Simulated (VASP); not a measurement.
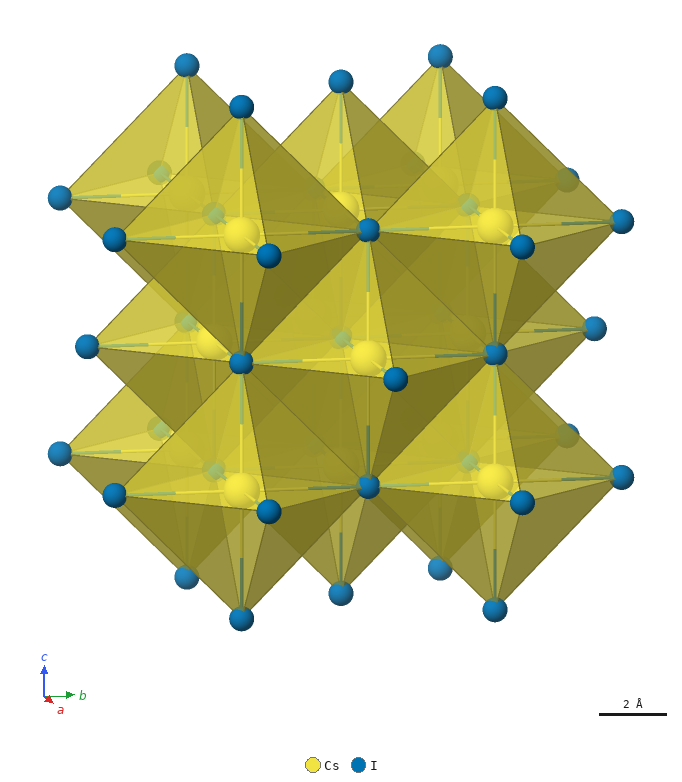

Fig. 1: The structure (polyhedral view of the cell 4 times as large as that of the calculation, set on its symmetry axes, seen slightly off an axis; polyhedra are completed across the faces of the cell).

## Run report: CsI, optical-spectrum calculation (part 1 of 3)

CsI (2 atoms in the cell), computed with Kohn-Sham DFT of a periodic cell, BLYP with D3, VASP PAW PBE potentials, recommended, no spin polarisation (VASP 6.6.1).

The structure derives from a Materials Project entry. Some settings of this run were made unusual or wrong on purpose.

**INCAR**
```
SYSTEM = CsI
  AGGAC = 1.0
  AGGAX = 1.0
  ALDAC = 0.0
  ALDAX = 1.0
  ALGO = Normal
  CSHIFT = 0.1
  EDIFF = 1E-6
  ENCUT = 520
  GGA = B5
  ISIF = 2
  ISMEAR = 0
  IVDW = 11
  LASPH = .True.
  LCHARG = .False.
  LOPTICS = .True.
  LREAL = .False.
  LWAVE = .False.
  NBANDS = 8
  NEDOS = 1000
  NELM = 54
  PREC = Accurate
  SIGMA = 0.05
  VDW_S6 = 1.0
  VDW_S8 = 1.682
  VDW_SR = 1.094
  VDW_SR8 = 1.0
```

**KPOINTS**
```
k-points
0
Gamma
  6 6 6
  0 0 0
```

**POSCAR**
```
CsI
1.0
    0.0000000000      3.9050812520      3.9050812520
    3.9050812520      0.0000000000      3.9050812520
    3.9050812520      3.9050812520      0.0000000000
Cs I
1 1
Direct
    0.0000000000      0.0000000000      0.0000000000
    0.5000000000      0.5000000000      0.5000000000
```

Hardware: 1 thread of Intel Xeon (Sapphire Rapids), 256 GiB of memory available, shared host.

Run as:
```bash
cat potpaw_PBE.64/Cs_sv/POTCAR potpaw_PBE.64/I/POTCAR > POTCAR
mpirun -np 1 vasp_std > vasp.out
```

**OSZICAR**
```
N       E                     dE             d eps       ncg     rms          rms(c)
DAV:   1     0.114242224512E+03    0.11424E+03   -0.61943E+03   256   0.159E+03
DAV:   2     0.208525560685E+01   -0.11216E+03   -0.11216E+03   496   0.225E+02
DAV:   3    -0.508841095275E+01   -0.71737E+01   -0.71737E+01   264   0.770E+01
DAV:   4    -0.520404344148E+01   -0.11563E+00   -0.11563E+00   256   0.114E+01
DAV:   5    -0.520639066923E+01   -0.23472E-02   -0.23472E-02   264   0.164E+00    0.172E+00
DAV:   6    -0.503277691271E+01    0.17361E+00   -0.35573E-01   256   0.320E+00    0.131E+00
DAV:   7    -0.500266624828E+01    0.30111E-01   -0.23337E-01   256   0.266E+00    0.619E-01
DAV:   8    -0.500751199181E+01   -0.48457E-02   -0.11138E-02   256   0.993E-01    0.108E-01
DAV:   9    -0.500844892687E+01   -0.93694E-03   -0.22322E-03   256   0.385E-01    0.114E-01
DAV:  10    -0.500852070803E+01   -0.71781E-04   -0.12841E-04   256   0.122E-01    0.213E-02
DAV:  11    -0.500850869620E+01    0.12012E-04   -0.90137E-05   256   0.578E-02    0.969E-03
DAV:  12    -0.500850961666E+01   -0.92046E-06   -0.61768E-06   248   0.227E-02
   1 F= -.58316597E+01 E0= -.58316597E+01  d E =-.146066E-10
 imaginary and real dielectric function
```

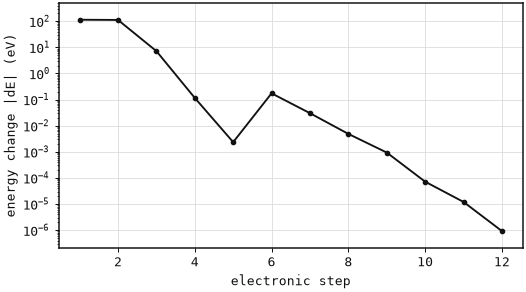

Fig. 2: Convergence of the self-consistent field: energy change |dE| against the electronic step. It takes 12 electronic steps. The density is held fixed in the first few steps, and dE rises again when its update begins.

**Parts of OUTCAR**
```
SYSTEM = CsI
   EDIFF = 1E-6
   ENCUT = 520
   GGA = B5
   ISIF = 2
   ISMEAR = 0
   IVDW = 11
   LASPH = .True.
   LREAL = .False.
   NELM = 54
   PREC = Accurate
   VDW_S6 = 1.0
   VDW_S8 = 1.682
   VDW_SR = 1.094
   VDW_SR8 = 1.0
     VDW_S6 = 1
     VDW_S8 = 1.682
     VDW_SR = 1.094
     VDW_SR8 = 1
 IVDW          = 11
 VDW_S6        =  1.00000000  s6, scaling of the dipole-dipole dispersion
 VDW_S8        =  1.68200000  s8, scaling of the dipole-quadrupole dispersion
 VDW_RADIUS    = 50.20216178  two-body interaction cutoff (in Angstroms)
 VDW_CNRADIUS  = 21.16708996  CN, coordination number cutoff (in Angstroms)

 ion  position               nearest neighbor table
   1  0.000  0.000  0.000-
   2  0.500  0.500  0.500-

  LATTYP: Found a face centered cubic cell.
 ALAT       =     7.8101625040

  Lattice vectors:

 A1 = (   0.0000000000,   3.9050812520,   3.9050812520)
 A2 = (   3.9050812520,   0.0000000000,   3.9050812520)
 A3 = (   3.9050812520,   3.9050812520,   0.0000000000)

Analysis of symmetry for initial positions (statically):
=====================================================================
 Subroutine PRICEL returns:
 Original cell was already a primitive cell.

 Routine SETGRP: Setting up the symmetry group for a
 face centered cubic supercell.

 Subroutine GETGRP returns: Found 48 space group operations
 (whereof 48 operations were pure point group operations)
 out of a pool of 48 trial point group operations.

The static configuration has the point symmetry O_h .

Analysis of symmetry for dynamics (positions and initial velocities):
=====================================================================
 Subroutine PRICEL returns:
 Original cell was already a primitive cell.

 Routine SETGRP: Setting up the symmetry group for a
 face centered cubic supercell.

 Subroutine GETGRP returns: Found 48 space group operations
 (whereof 48 operations were pure point group operations)
 out of a pool of 48 trial point group operations.

The dynamic configuration has the point symmetry O_h .

 Subroutine INISYM returns: Found 48 space group operations
 (whereof 48 operations are pure point group operations),
 and found     1 'primitive' translations

----------------------------------------------------------------------------------------

                                     Primitive cell

  volume of cell :     119.1023

  direct lattice vectors                    reciprocal lattice vectors
     0.000000000  3.905081252  3.905081252    -0.128038309  0.128038309  0.128038309
     3.905081252  0.000000000  3.905081252     0.128038309 -0.128038309  0.128038309
     3.905081252  3.905081252  0.000000000     0.128038309  0.128038309 -0.128038309

  length of vectors
     5.522618869  5.522618869  5.522618869     0.221768856  0.221768856  0.221768856

  position of ions in fractional coordinates (direct lattice)
     0.000000000  0.000000000  0.000000000
     0.500000000  0.500000000  0.500000000

  ion indices of the primitive-cell ions
   primitive index   ion index
                 1           1
                 2           2

----------------------------------------------------------------------------------------

 KPOINTS: k-points

Automatic generation of k-mesh.
 Grid dimensions read from file:
 generate k-points for:    6    6    6

 Generating k-lattice:

  Cartesian coordinates                     Fractional coordinates (reciprocal lattice)
    -0.021339718  0.021339718  0.021339718     0.166666667  0.000000000  0.000000000
     0.021339718 -0.021339718  0.021339718     0.000000000  0.166666667  0.000000000
     0.021339718  0.021339718 -0.021339718     0.000000000  0.000000000  0.166666667

  Length of vectors
     0.036961476  0.036961476  0.036961476

  Shift w.r.t. Gamma in fractional coordinates (k-lattice)
     0.000000000  0.000000000  0.000000000

 Subroutine IBZKPT returns following result:
 ===========================================

 Found     16 irreducible k-points:

 Following reciprocal coordinates:
            Coordinates               Weight
  0.000000  0.000000  0.000000      1.000000
  0.166667  0.000000  0.000000      8.000000
  0.333333  0.000000  0.000000      8.000000
  0.500000  0.000000  0.000000      4.000000
  0.166667  0.166667  0.000000      6.000000
  0.333333  0.166667  0.000000     24.000000
  0.500000  0.166667  0.000000     24.000000
 -0.333333  0.166667  0.000000     24.000000
 -0.166667  0.166667  0.000000     12.000000
  0.333333  0.333333  0.000000      6.000000
  0.500000  0.333333  0.000000     24.000000
 -0.333333  0.333333  0.000000     12.000000
  0.500000  0.500000  0.000000      3.000000
  0.500000  0.333333  0.166667     24.000000
 -0.333333  0.333333  0.166667     24.000000
 -0.333333  0.500000  0.166667     12.000000
   k-points           NKPTS =     16   k-points in BZ     NKDIM =     16   number of bands    NBANDS=      8
   number of dos      NEDOS =   1000   number of ions     NIONS =      2
   total plane-waves  NPLWV =  74088
   dimension x,y,z NGX =    42 NGY =   42 NGZ =   42
   dimension x,y,z NGXF=    84 NGYF=   84 NGZF=   84
   ions per type =               1   1
   NGX,Y,Z   is equivalent  to a cutoff of  12.64, 12.64, 12.64 a.u.
   NGXF,Y,Z  is equivalent  to a cutoff of  25.29, 25.29, 25.29 a.u.
 SYSTEM =  CsI
   PREC   = accura    normal or accurate (medium, high low for compatibility)
   ISTART =      0    job   : 0-new  1-cont  2-samecut
   ICHARG =      2    charge: 1-file 2-atom 10-const
   ISPIN  =      1    spin polarized calculation?
   LNONCOLLINEAR =      F non collinear calculations
   LSORBIT =      F    spin-orbit coupling
   LASPH  =      T    aspherical Exc in radial PAW
   ENCUT  =  520.0 eV  38.22 Ry    6.18 a.u.  10.27 10.27 10.27*2*pi/ulx,y,z
   NELM   =     54;   NELMIN=  2; NELMDL= -5     # of ELM steps
   EDIFF  = 0.1E-05   stopping-criterion for ELM
   LREAL  =      F    real-space projection
   EDIFFG = 0.1E-04   stopping-criterion for IOM
   NSW    =      0    number of steps for IOM
   IBRION =     -1    ionic relax: 0-MD 1-quasi-New 2-CG
   NFREE  =      0    steps in history (QN), initial steepest desc. (CG)
   ISIF   =      2    stress and relaxation
   ISYM   =      2    0-nonsym 1-usesym 2-fastsym
   POTIM  = 0.5000    time-step for ionic-motion
   TEBEG  =    0.0;   TEEND  =   0.0 temperature during run
   PSTRESS=    0.0 pullay stress
   NELECT =      16.0000    total number of electrons
   NUPDOWN=      -1.0000    fix difference up-down
   EMIN   =  10.00;   EMAX   =-10.00  energy-range for DOS
   EFERMI =   0.00;   METHOD = LEGACY
   ISMEAR =     0;   SIGMA  =   0.05  broadening in eV -4-tet -1-fermi 0-gaus
   EFERMI_NEDOS =   21; number of points for ismear=-14 and -15
   IALGO  =     38    algorithm
   IMIX   =      4    mixing-type and parameters
     AMIX     =   0.40;   BMIX     =  1.00
     AMIX_MAG =   1.60;   BMIX_MAG =  1.00
  volume/ion in A,a.u.               =      59.55       401.87
  Fermi-wavevector in a.u.,A,eV,Ry     =   0.838445  1.584432  9.564767  0.702991
  Thomas-Fermi vector in A             =   1.952501
   LORBIT       =      0    0 simple, 1 ext, 2 COOP (PROOUT), +10 PAW based schemes
   GGA     = B5    functional components
   LHFCALC =     F    Hartree Fock is set to
   AEXX    =    0.0000 exact exchange contribution
   IVDW    =    11    specifies the selected vdW correction
   LEPSILON=     F    determine dielectric tensor
   LRPA    =     F    only Hartree local field effects (RPA)
 non-spin polarized calculation
 Gauss-broadening in eV      SIGMA  =   0.05
  energy-cutoff  :      520.00
  volume of cell :      119.10
 maximum number of plane-waves:      3250
 NGX is ok and might be reduce to    42
   NGX = 21   NGY = 21   NGZ = 21

 number of electron      15.9999998 magnetization

 Free energy of the ion-electron system (eV)
  ---------------------------------------------------
  ext. energy  EPLUGINS =         0.00000000
  ---------------------------------------------------
  free energy    TOTEN  =        -5.00850962 eV

  energy without entropy =       -5.00850962  energy(sigma->0) =       -5.00850962

 E-fermi :  -0.2069     XC(G=0):  -6.3919     alpha+bet : -6.3831

 val. band max:       -0.4136960519   @ k =   0.0000   0.0000   0.0000
 cond. band min:        undefined     @ k =           undefined
 fundamental gap:       undefined
 Fermi energy:        -0.2068791039

 k-point     1 :       0.0000    0.0000    0.0000
  band No.  band energies     occupation
      1     -20.3740      2.00000
      2     -10.6085      2.00000
      3      -7.2007      2.00000
      4      -7.2007      2.00000
      5      -7.2007      2.00000
      6      -0.4137      2.00000
      7      -0.4137      2.00000
      8      -0.4137      2.00000

 k-point     2 :       0.1667    0.0000    0.0000
  band No.  band energies     occupation
      1     -20.3721      2.00000
      2     -10.6185      2.00000
      3      -7.2017      2.00000
      4      -7.2017      2.00000
      5      -7.1901      2.00000
      6      -0.6471      2.00000
      7      -0.5028      2.00000
      8      -0.5028      2.00000

 k-point     3 :       0.3333    0.0000    0.0000
  band No.  band energies     occupation
      1     -20.3684      2.00000
      2     -10.6385      2.00000
      3      -7.2034      2.00000
      4      -7.2034      2.00000
      5      -7.1691      2.00000
      6      -1.0242      2.00000
      7      -0.6673      2.00000
      8      -0.6673      2.00000

 k-point     4 :       0.5000    0.0000    0.0000
  band No.  band energies     occupation
      1     -20.3666      2.00000
      2     -10.6483      2.00000
      3      -7.2043      2.00000
      4      -7.2043      2.00000
      5      -7.1586      2.00000
      6      -1.1843      2.00000
      7      -0.7438      2.00000
      8      -0.7438      2.00000

 k-point     5 :       0.1667    0.1667    0.0000
  band No.  band energies     occupation
      1     -20.3715      2.00000
      2     -10.6168      2.00000
      3      -7.2165      2.00000
      4      -7.2165      2.00000
      5      -7.1782      2.00000
      6      -0.7642      2.00000
      7      -0.4513      2.00000
      8      -0.4513      2.00000

 [... the levels of 10 k-points are left out ...]

 k-point    16 :      -0.3333    0.5000    0.1667
  band No.  band energies     occupation
      1     -20.3644      2.00000
      2     -10.5943      2.00000
      3      -7.3353      2.00000
      4      -7.2881      2.00000
      5      -7.2034      2.00000
      6      -0.7569      2.00000
      7      -0.6715      2.00000
      8      -0.5780      2.00000

------------------------ aborting loop because EDIFF is reached ----------------------------------------

 Edisp (eV)   -0.82315

 E8    (eV) :    -0.6792

  FORCE on cell =-STRESS in cart. coord.  units (eV):
  Direction    XX          YY          ZZ          XY          YZ          ZX
  --------------------------------------------------------------------------------------
  -------------------------------------------------------------------------------------
  Total       0.84415     0.84415     0.84415     0.00000     0.00000    -0.00000
  in kB      11.35562    11.35562    11.35562     0.00000     0.00000    -0.00000
  external pressure =       11.36 kB  Pullay stress =        0.00 kB

 VOLUME and BASIS-vectors are now :
 -----------------------------------------------------------------------------
  energy-cutoff  :      520.00
  volume of cell :      119.10
      direct lattice vectors                 reciprocal lattice vectors
     0.000000000  3.905081252  3.905081252    -0.128038309  0.128038309  0.128038309
     3.905081252  0.000000000  3.905081252     0.128038309 -0.128038309  0.128038309
     3.905081252  3.905081252  0.000000000     0.128038309  0.128038309 -0.128038309

 POSITION                                       TOTAL-FORCE (eV/Angst)
 -----------------------------------------------------------------------------------
      0.00000      0.00000      0.00000         0.000000      0.000000      0.000000
      3.90508      3.90508      3.90508        -0.000000     -0.000000     -0.000000
 -----------------------------------------------------------------------------------
    total drift:                               -0.000000     -0.000000     -0.000000

  FREE ENERGIE OF THE ION-ELECTRON SYSTEM (eV)
  ---------------------------------------------------
  free  energy   TOTEN  =        -5.8316597255 eV

  energy  without entropy=       -5.8316597255  energy(sigma->0) =       -5.83165973

 electrical conductivity sigma (Mega S m-1) (frequency dependency in vasprun.xml)
  --------------------------------------------------------------------------------------
       0.000       0.000       0.000
       0.000       0.000       0.000
       0.000       0.000       0.000
```
